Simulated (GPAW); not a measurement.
# The K edge of Be beside the emission into the same level

Be (space group Im3̄m, No. 229); a = 2.506 Å. The absorbing Be atom has 14 Be at 2.17 to 2.51 Å as nearest neighbours. GPAW gave the spectrum, with LDA and dipole transitions into the empty bands. The core level stays filled, so the final states are those of the ground state. The lines are broadened by a Gaussian of 0.9 eV full width that widens to 3.5 eV at 25 eV.

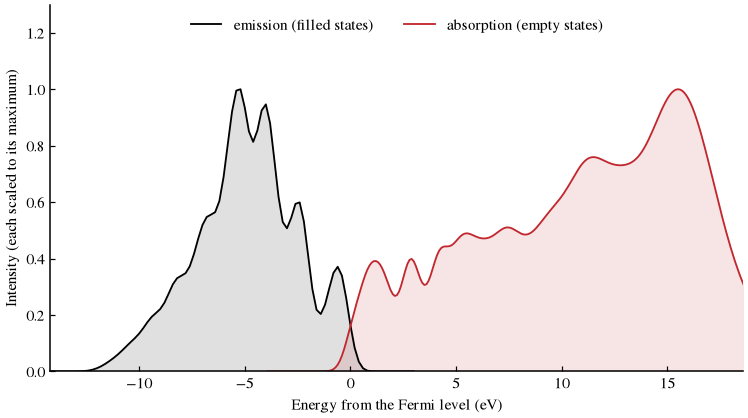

The emission is strongest 5.3 eV below the Fermi level, the absorption 15.5 eV above it. There is no gap on the mesh used, so the filled and empty parts meet. Both parts show p states of the Be atom: emission the filled ones, absorption the empty ones. Small even ripples can come from the mesh. The missing core hole would change the absorption, in the first few eV most of all. Be normally takes another structure (P6₃/mmc).

Values given without a source come from calculations.

Wall times of the underlying runs (GPAW, LDA, Be, 1 atom, cutoff 430 eV), all on 2 MPI ranks of Arm Neoverse V2, shared host:

| run | k-mesh | spectrum's k-mesh | empty bands | wall time |
| --- | --- | --- | --- | --- |
| SCF | 14×14×14 | – | – | 2.9 s |
| core-level spectrum | 19×19×19 | 15×15×15 | 8 | 5.3 s |
